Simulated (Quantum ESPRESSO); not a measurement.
# CaCu2O3: parallel and opposed starts

Wanted: the moments of CaCu2O3 and the energy of each order that was tried.

Calculated with Quantum ESPRESSO 7.5; LDA with U = 6 eV on Cu d (ortho-atomic projectors); plane waves with GBRV 1.5 LDA potentials, no spin-orbit coupling.

Experimental background.

“Magnetic properties of the S=1/2 quasi-one-dimensional antiferromagnet CaCu2O3” (2000, arxiv:cond-mat/0009158) reports for CaCu2O3, orthorhombic buckled two-leg ladder, by single-crystal neutron diffraction, magnetic refinement (floating-zone single crystal, 12 K): moment (ordered moment per Cu, spiral model) 0.2 ± 0.07 μB [model-dependent spiral refinement with large R = 0.18, scaled to one weak structural …].

## Step 1: The structure

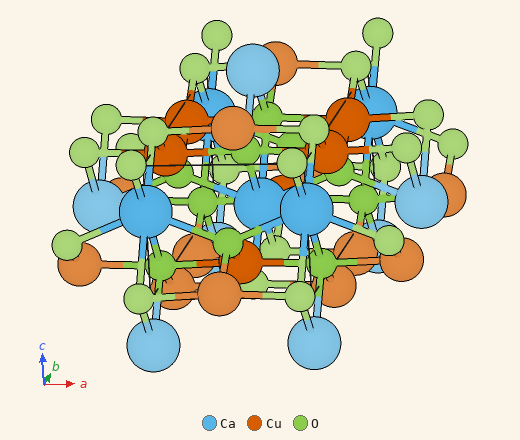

The starting structure, seen slightly off an axis (calcium blue, copper orange, oxygen green). Some periodic images of atoms are drawn too.

The cell comes from the Crystallography Open Database.

## Step 2: Start 1: ferro ++++

The signs are those of the starting moments on the seeded atoms, the atoms that are given a moment.

The input, pw.in:

```
&CONTROL
  calculation = 'scf'
  prefix = 'pwscf'
  outdir = './tmp'
  pseudo_dir = './pseudo'
  disk_io = 'nowf'
/
&SYSTEM
  ibrav = 0
  nat = 12
  ntyp = 3
  ecutwfc = 40
  ecutrho = 280
  nbnd = 85
  occupations = 'smearing'
  smearing = 'fd'
  degauss = 0.00367493
  nspin = 2
  starting_magnetization(1) = 0
  starting_magnetization(2) = 0.0526
  starting_magnetization(3) = 0
/
&ELECTRONS
  conv_thr = 2.4d-08
  electron_maxstep = 150
  mixing_beta = 0.3
/
ATOMIC_SPECIES
Ca     40.0780 ca_lda_v1.uspp.F.UPF
Cu     63.5460 cu_lda_v1.2.uspp.F.UPF
O      15.9990 o_lda_v1.2.uspp.F.UPF
CELL_PARAMETERS angstrom
   4.1100000000    0.0000000000    0.0000000000
   0.0000000000    9.8500000000    0.0000000000
   0.0000000000    0.0000000000    3.4700000000
ATOMIC_POSITIONS crystal
Ca      0.0000000000    0.0000000000    0.6567000000
Ca      0.5000000000    0.5000000000    0.3433000000
Cu      0.5000000000    0.8340000000    0.1534000000
Cu      0.5000000000    0.1660000000    0.1534000000
Cu      0.0000000000    0.3340000000    0.8466000000
Cu      0.0000000000    0.6660000000    0.8466000000
O       0.0000000000    0.8290000000    0.1290000000
O       0.0000000000    0.1710000000    0.1290000000
O       0.5000000000    0.3290000000    0.8710000000
O       0.5000000000    0.6710000000    0.8710000000
O       0.5000000000    0.0000000000    0.4150000000
O       0.0000000000    0.5000000000    0.5850000000
K_POINTS automatic
6 2 6 0 0 0
HUBBARD {ortho-atomic}
U Cu-3d 6.0000
```

The run is started by

```sh
$ OMP_NUM_THREADS=1 mpirun -n 4 pw.x -nk 4 -in pw.in > pw.out
```

The log of the run:

```text
Program PWSCF v.7.5 starts

     Message from routine setup:
     using ibrav=0 with symmetry is DISCOURAGED, use correct ibrav instead

     K-points division:     npool     =       4
     Subspace diagonalization in iterative solution of the eigenvalue problem:

     G-vector sticks info
     --------------------
     sticks:   dense  smooth     PW     G-vecs:    dense   smooth      PW
     Sum        3223    1841    561                75041    32451    5475

     Using Slab Decomposition

     bravais-lattice index     =            0
     lattice parameter (alat)  =       7.7668  a.u.
     unit-cell volume          =     947.9908 (a.u.)^3
     number of atoms/cell      =           12
     number of atomic types    =            3
     number of electrons       =       132.00
     number of Kohn-Sham states=           85
     kinetic-energy cutoff     =      40.0000  Ry
     charge density cutoff     =     280.0000  Ry
     scf convergence threshold =      2.4E-08
     mixing beta               =       0.3000
     number of iterations used =            8  plain     mixing
     Exchange-correlation= SLA  PZ   NOGX NOGC
                           (   1   1   0   0   0   0   0)
     Hubbard projectors: ortho-atomic
     Hubbard parameters of DFT+U (Dudarev formulation) in eV:
     U(Cu-3d) =  6.0000

     Internal variables: lda_plus_u =T, lda_plus_u_kind = 0

     Internal variables: orbital_resolved =F, hub_pot_fix =F, apply_U = F

     celldm(1)=   7.766774  celldm(2)=   0.000000  celldm(3)=   0.000000
     celldm(4)=   0.000000  celldm(5)=   0.000000  celldm(6)=   0.000000

     crystal axes: (cart. coord. in units of alat)
               a(1) = (   1.000000   0.000000   0.000000 )
               a(2) = (   0.000000   2.396594   0.000000 )
               a(3) = (   0.000000   0.000000   0.844282 )

     reciprocal axes: (cart. coord. in units 2 pi/alat)
               b(1) = (  1.000000  0.000000  0.000000 )
               b(2) = (  0.000000  0.417259  0.000000 )
               b(3) = (  0.000000  0.000000  1.184438 )

     PseudoPot. # 1 for Ca read from file:
     ca_lda_v1.uspp.F.UPF
     Pseudo is Ultrasoft + core correction, Zval = 10.0
     Generated by new atomic code, or converted to UPF format
     Using radial grid of  845 points,  6 beta functions with:
                l(1) =   0
                l(2) =   0
                l(3) =   1
                l(4) =   1
                l(5) =   2
                l(6) =   2
     Q(r) pseudized with  8 coefficients,  rinner =    1.500   1.500   1.500
                                                       1.500   1.500

     PseudoPot. # 2 for Cu read from file:
     cu_lda_v1.2.uspp.F.UPF
     Pseudo is Ultrasoft + core correction, Zval = 19.0
     Generated by new atomic code, or converted to UPF format
     Using radial grid of  867 points,  6 beta functions with:
                l(1) =   0
                l(2) =   0
                l(3) =   1
                l(4) =   1
                l(5) =   2
                l(6) =   2
     Q(r) pseudized with  8 coefficients,  rinner =    1.150   1.150   1.150
                                                       1.150   1.150

     PseudoPot. # 3 for O  read from file:
     o_lda_v1.2.uspp.F.UPF
     Pseudo is Ultrasoft + core correction, Zval =  6.0
     Generated by new atomic code, or converted to UPF format
     Using radial grid of  737 points,  5 beta functions with:
                l(1) =   0
                l(2) =   0
                l(3) =   1
                l(4) =   1
                l(5) =   2
     Q(r) pseudized with  8 coefficients,  rinner =    0.900   0.900   0.900
                                                       0.900   0.900

     atomic species   valence    mass     pseudopotential
     Ca               10.00    40.07800     Ca( 1.00)
     Cu               19.00    63.54600     Cu( 1.00)
     O                 6.00    15.99900     O ( 1.00)

     Starting magnetic structure
     atomic species   magnetization
     Ca              0.000
     Cu              0.053
     O               0.000

      8 Sym. Ops., with inversion, found ( 4 have fractional translation)

   Cartesian axes

     site n.     atom                  positions (alat units)
         1        Ca     tau(   1) = (   0.0000000   0.0000000   0.5544401  )
         2        Ca     tau(   2) = (   0.5000000   1.1982968   0.2898421  )
         3        Cu     tau(   3) = (   0.5000000   1.9987591   0.1295129  )
         4        Cu     tau(   4) = (   0.5000000   0.3978345   0.1295129  )
         5        Cu     tau(   5) = (   0.0000000   0.8004623   0.7147693  )
         6        Cu     tau(   6) = (   0.0000000   1.5961314   0.7147693  )
         7        O      tau(   7) = (   0.0000000   1.9867762   0.1089124  )
         8        O      tau(   8) = (   0.0000000   0.4098175   0.1089124  )
         9        O      tau(   9) = (   0.5000000   0.7884793   0.7353698  )
        10        O      tau(  10) = (   0.5000000   1.6081144   0.7353698  )
        11        O      tau(  11) = (   0.5000000   0.0000000   0.3503771  )
        12        O      tau(  12) = (   0.0000000   1.1982968   0.4939051  )

     number of k points=    32  Fermi-Dirac smearing, width (Ry)=  0.0037
                       cart. coord. in units 2pi/alat
        k(    1) = (   0.0000000   0.0000000   0.0000000), wk =   0.0138889
        k(    2) = (   0.0000000   0.0000000   0.1974063), wk =   0.0277778
        k(    3) = (   0.0000000   0.0000000   0.3948127), wk =   0.0277778
        k(    4) = (   0.0000000   0.0000000  -0.5922190), wk =   0.0138889
        k(    5) = (   0.0000000  -0.2086294   0.0000000), wk =   0.0138889
        [... 27 further k-points ...]

     Dense  grid:    75041 G-vectors     FFT dimensions: (  48, 100,  36)

     Smooth grid:    32451 G-vectors     FFT dimensions: (  32,  80,  27)

     Check: negative core charge=   -0.000003
     Generating pointlists ...
     new r_m :   0.2228 (alat units)  1.7302 (a.u.) for type    1
     new r_m :   0.1877 (alat units)  1.4578 (a.u.) for type    2
     new r_m :   0.1877 (alat units)  1.4578 (a.u.) for type    3

     Initial potential from superposition of free atoms

     starting charge     127.9905, renormalised to     132.0000

     STARTING HUBBARD OCCUPATIONS:

     =================== HUBBARD OCCUPATIONS ===================
     ------------------------ ATOM    3 ------------------------
     Tr[ns(  3)] (up, down, total) =   5.00000  3.00000  8.00000
     Atomic magnetic moment for atom   3 =   2.00000
     [... lines left out ...]
     ------------------------ ATOM    4 ------------------------
     Tr[ns(  4)] (up, down, total) =   5.00000  3.00000  8.00000
     Atomic magnetic moment for atom   4 =   2.00000
     [... lines left out ...]
     ------------------------ ATOM    5 ------------------------
     Tr[ns(  5)] (up, down, total) =   5.00000  3.00000  8.00000
     Atomic magnetic moment for atom   5 =   2.00000
     [... lines left out ...]
     ------------------------ ATOM    6 ------------------------
     Tr[ns(  6)] (up, down, total) =   5.00000  3.00000  8.00000
     Atomic magnetic moment for atom   6 =   2.00000
     [... lines left out ...]
     Number of occupied Hubbard levels =   32.0000

     Atomic wfc used for Hubbard projectors are orthogonalized

     Starting wfcs are   96 randomized atomic wfcs

     Self-consistent Calculation

     iteration #  1     ecut=    40.00 Ry     beta= 0.30
     Davidson diagonalization with overlap
     ethr =  1.00E-02,  avg # of iterations =  2.3

     =================== HUBBARD OCCUPATIONS ===================
     ------------------------ ATOM    3 ------------------------
     Tr[ns(  3)] (up, down, total) =   4.88277  4.01027  8.89304
     Atomic magnetic moment for atom   3 =   0.87250
     [... lines left out ...]
     ------------------------ ATOM    4 ------------------------
     Tr[ns(  4)] (up, down, total) =   4.88277  4.01027  8.89304
     Atomic magnetic moment for atom   4 =   0.87250
     [... lines left out ...]
     ------------------------ ATOM    5 ------------------------
     Tr[ns(  5)] (up, down, total) =   4.88277  4.01027  8.89304
     Atomic magnetic moment for atom   5 =   0.87250
     [... lines left out ...]
     ------------------------ ATOM    6 ------------------------
     Tr[ns(  6)] (up, down, total) =   4.88277  4.01027  8.89304
     Atomic magnetic moment for atom   6 =   0.87250
     [... lines left out ...]
     Number of occupied Hubbard levels =   35.5721

     total energy              =   -1957.02373281 Ry
     estimated scf accuracy    <       2.51235209 Ry

     total magnetization       =     4.00 Bohr mag/cell
     absolute magnetization    =     4.51 Bohr mag/cell

     iteration #  2     ecut=    40.00 Ry     beta= 0.30
     Davidson diagonalization with overlap
     ethr =  1.90E-03,  avg # of iterations =  2.1

     total energy              =   -1957.58945126 Ry
     estimated scf accuracy    <       0.38300082 Ry

     total magnetization       =     3.02 Bohr mag/cell
     absolute magnetization    =     3.14 Bohr mag/cell

     iteration #  3     ecut=    40.00 Ry     beta= 0.30
     Davidson diagonalization with overlap
     ethr =  2.90E-04,  avg # of iterations =  1.4

     total energy              =   -1957.61080162 Ry
     estimated scf accuracy    <       0.09358920 Ry

     total magnetization       =     3.58 Bohr mag/cell
     absolute magnetization    =     3.67 Bohr mag/cell

     [... further iterations left out ...]

     iteration # 14     ecut=    40.00 Ry     beta= 0.30
     Davidson diagonalization with overlap
     ethr =  7.72E-10,  avg # of iterations =  2.7

     total energy              =   -1957.62117214 Ry
     estimated scf accuracy    <       0.00000054 Ry

     total magnetization       =     3.36 Bohr mag/cell
     absolute magnetization    =     3.49 Bohr mag/cell

     iteration # 15     ecut=    40.00 Ry     beta= 0.30
     Davidson diagonalization with overlap
     ethr =  4.12E-10,  avg # of iterations =  1.7

     total energy              =   -1957.62117218 Ry
     estimated scf accuracy    <       0.00000016 Ry

     total magnetization       =     3.36 Bohr mag/cell
     absolute magnetization    =     3.49 Bohr mag/cell

     iteration # 16     ecut=    40.00 Ry     beta= 0.30
     Davidson diagonalization with overlap
     ethr =  1.24E-10,  avg # of iterations =  2.2

     total energy              =   -1957.62117242 Ry
     estimated scf accuracy    <       0.00000015 Ry

     total magnetization       =     3.36 Bohr mag/cell
     absolute magnetization    =     3.48 Bohr mag/cell

     iteration # 17     ecut=    40.00 Ry     beta= 0.30
     Davidson diagonalization with overlap
     ethr =  1.15E-10,  avg # of iterations =  2.0

     Magnetic moment per site  (integrated on atomic sphere of radius R)
     atom   1 (R=0.223)  charge=  7.4051  magn=  0.0018
     atom   2 (R=0.223)  charge=  7.4051  magn=  0.0018
     atom   3 (R=0.188)  charge= 16.2367  magn=  0.5676
     atom   4 (R=0.188)  charge= 16.2367  magn=  0.5676
     atom   5 (R=0.188)  charge= 16.2367  magn=  0.5676
     atom   6 (R=0.188)  charge= 16.2367  magn=  0.5676
     atom   7 (R=0.188)  charge=  5.1053  magn=  0.1825
     atom   8 (R=0.188)  charge=  5.1053  magn=  0.1825
     atom   9 (R=0.188)  charge=  5.1053  magn=  0.1825
     atom  10 (R=0.188)  charge=  5.1053  magn=  0.1825
     atom  11 (R=0.188)  charge=  5.1674  magn=  0.0972
     atom  12 (R=0.188)  charge=  5.1674  magn=  0.0972

     End of self-consistent calculation

     =================== HUBBARD OCCUPATIONS ===================
     ------------------------ ATOM    3 ------------------------
     Tr[ns(  3)] (up, down, total) =   4.90414  4.35279  9.25693
     Atomic magnetic moment for atom   3 =   0.55135
     [... lines left out ...]
     ------------------------ ATOM    4 ------------------------
     Tr[ns(  4)] (up, down, total) =   4.90414  4.35279  9.25693
     Atomic magnetic moment for atom   4 =   0.55135
     [... lines left out ...]
     ------------------------ ATOM    5 ------------------------
     Tr[ns(  5)] (up, down, total) =   4.90414  4.35279  9.25693
     Atomic magnetic moment for atom   5 =   0.55135
     [... lines left out ...]
     ------------------------ ATOM    6 ------------------------
     Tr[ns(  6)] (up, down, total) =   4.90414  4.35279  9.25693
     Atomic magnetic moment for atom   6 =   0.55135
     [... lines left out ...]
     Number of occupied Hubbard levels =   37.0277

     [... lines left out ...]
     the Fermi energy is     9.5238 ev

!    total energy              =   -1957.62117248 Ry
     estimated scf accuracy    <       0.00000001 Ry
     smearing contrib. (-TS)   =      -0.00163937 Ry
     internal energy E=F+TS    =   -1957.61953312 Ry

     The total energy is F=E-TS. E is the sum of the following terms:
     one-electron contribution =   -1466.49757474 Ry
     hartree contribution      =     798.27793496 Ry
     xc contribution           =    -219.86607745 Ry
     ewald contribution        =   -1069.90053606 Ry
     Hubbard energy            =       0.36672016 Ry

     total magnetization       =     3.36 Bohr mag/cell
     absolute magnetization    =     3.49 Bohr mag/cell

     convergence has been achieved in  17 iterations

=------------------------------------------------------------------------------=
   JOB DONE.
=------------------------------------------------------------------------------=
```

The job ended after 2.8 min (4 MPI ranks of Intel Xeon Platinum 8488C (Sapphire Rapids), shared host; peak memory 1.1 GiB; 11 min of CPU time).

Spin moment in the atom's sphere by atom:

```
atom  spin moment in the atom's sphere (μB)
 Ca1                                  0.002
 Ca2                                  0.002
 Cu3                                  0.568
 Cu4                                  0.568
 Cu5                                  0.568
 Cu6                                  0.568
  O7                                  0.182
  O8                                  0.182
  O9                                  0.182
 O10                                  0.182
 O11                                  0.097
 O12                                  0.097
```

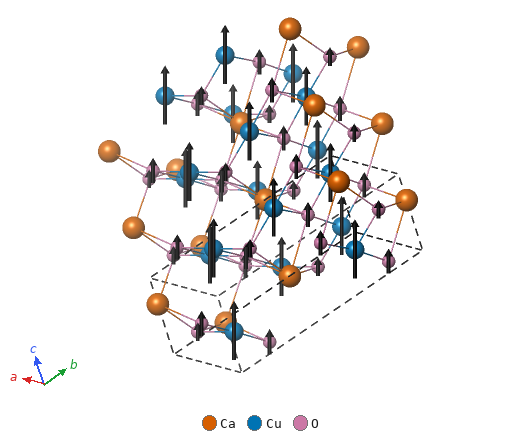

Spin moment in the atom's sphere as arrows, the longest 0.568 μB. Up and down stand for the sign. Arrows give size and sign along the axis of quantisation, drawn up and down the page. Each arrow also spans its atom, so small moments look longer than they are. 1×1×3 cells are drawn. Some periodic images of atoms are drawn too.

Numbers from this step:

```
smearing term TS       : 0.02230 eV
magnetization          : 3.357 μB
absolute magnetization : 3.485 μB
final state            : ferromagnetic
```

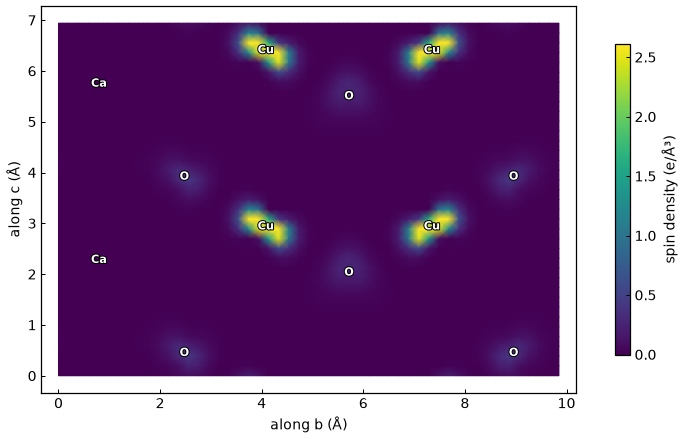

Spin density in the bc plane at fractional x = 0.000, with atoms of Ca and Cu and O within 0.2 Å of it. The map starts off the cell's origin, so that atoms lie inside it.

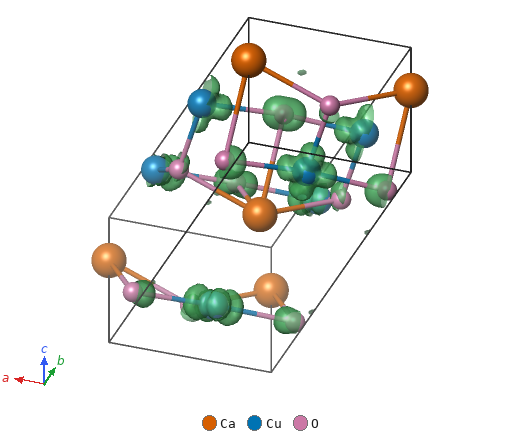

Surface of spin density = 0.15 e/Å³, which holds about 70 % of the integral of its size.

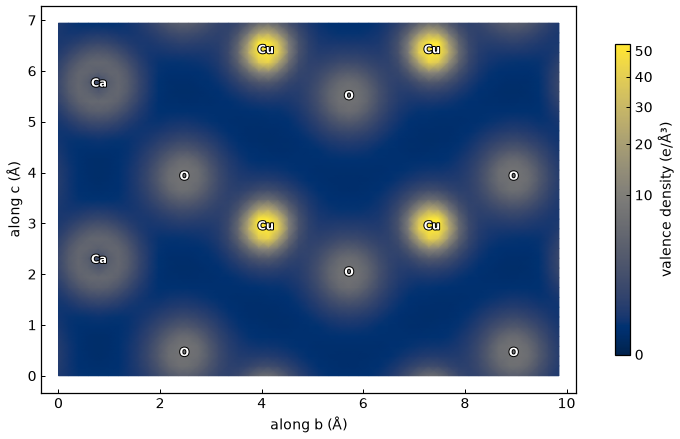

Valence density in the bc plane at fractional x = 0.000, with atoms of Ca and Cu and O within 0.2 Å of it. It is the smooth field of the valence electrons, not physical close to the nuclei. The map starts off the cell's origin, so that atoms lie inside it. The colour scale is stretched toward low values.

[end of part 1 of 3]

[Logs and program files are shortened in this print: banners, set-up blocks, solver, clock and traceback lines can be left out without a mark of their own.]

[Logs are printed without paths, hosts, clocks, repeated set-up lines and the standing remarks that a program may print on its own settings, such as how far it seeks lower states.]

[Hosts, paths, dates, database ids (printed as entryN), source tags and the programs' standing remarks are cut or masked in the printed files.]

[Where a cell is said to come from a database of computed structures, the database is the Materials Project.]
